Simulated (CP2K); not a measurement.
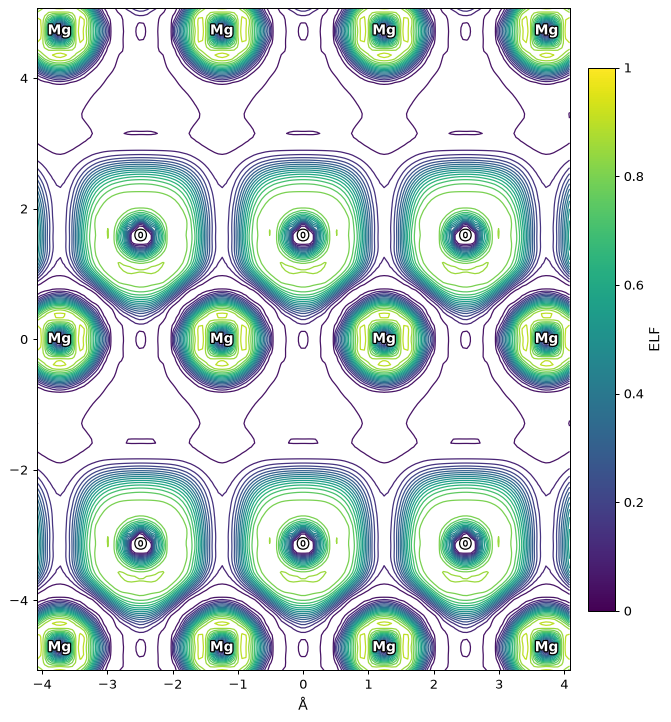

The picture shows: MgO. ELF on the (110) plane of the conventional cell.

Space group P-6m2; a structure from a database of computed crystals, not necessarily the ambient phase; computed pressure about 41 GPa in this cell.

These are results of Kohn-Sham DFT of a periodic cell, LDA, GTH-PADE with UZH-TZVP basis (CP2K 2026.2), not measurements.

In a pseudopotential calculation such maps are meaningful between the atoms, not at the nuclei.

Question: What do the fields say about this system?

Answer: Atoms in the plane: Mg and O. Mg–O (2.01 Å): the ELF peaks at about 0.85 in the valence shell of O, 0.5 Å from its nucleus, and is about 0.30 at the midpoint (an ionic contact with no shared pair).

Question: Does the calculation give a band gap?

Answer: It is gapped, with a Kohn–Sham gap of 4.8 eV on the k-point mesh, an upper bound to the gap of this method.

Time and hardware: the LDA single point behind this (2 atoms in its input) took 2.2 min (wall time) on one thread of Intel Xeon Platinum 8259CL (Skylake/Cascade Lake). Command: `OMP_NUM_THREADS=1 cp2k.psmp -i mgo_scf.inp -o mgo_scf.out`. The host was shared, so the time is rough.
